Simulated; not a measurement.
# Vibrational spectrum of crystalline CsBr

CsBr in the cubic space group Pm3̄m, with a = 4.139 Å. The plot shows phonons computed with LDA from force constants that density-functional perturbation theory gave on 4 × 4 × 4 wavevectors (a plane-wave cutoff of 420 eV and 8 × 8 × 8 k-points), at the computed lattice constants. The density of states is smoothed a little.

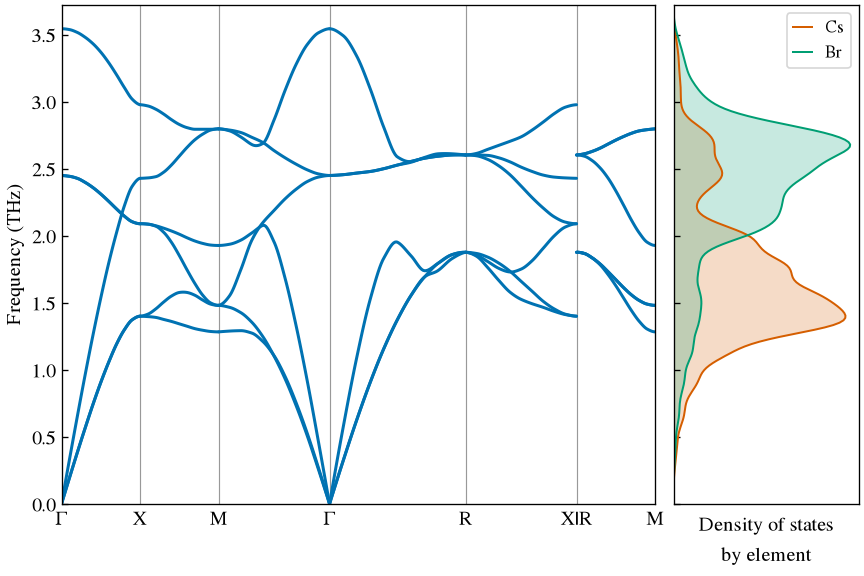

## Questions

1. Which of the acoustic branches coincide along a line from Γ?
2. How many atoms does the primitive cell hold, judging by the number of branches?
3. What do the slopes of the acoustic branches at Γ tell?
4. What is the highest frequency on the path, in THz and in meV?

## Answers

1. Along Γ–X, for example, the two lowest branches coincide: they are the transverse acoustic pair, which reaches 1.40 THz at X.
2. Two: there are 6 branches, three for each atom.
3. The slopes of the acoustic branches next to Γ give speeds of sound towards X of 1.6 km/s for the two transverse waves and 2.7 km/s for the longitudinal one.
4. 3.54 THz, which is 14.7 meV.

In the lowest 30 % of the frequency range Cs has 69 % of the density of states, in the highest quarter Br has 81 %. The LO–TO splitting is included. It puts the highest mode at Γ, approached from X, at 3.54 THz; without it all modes there would lie at 2.45 THz or below.

Measured cost: 84 s on 4 threads of Arm Neoverse V2, shared host (DFPT phonons, LDA, CsBr, 2 atoms, k-mesh 8×8×8, cutoff 420 eV, q-mesh 4×4×4).
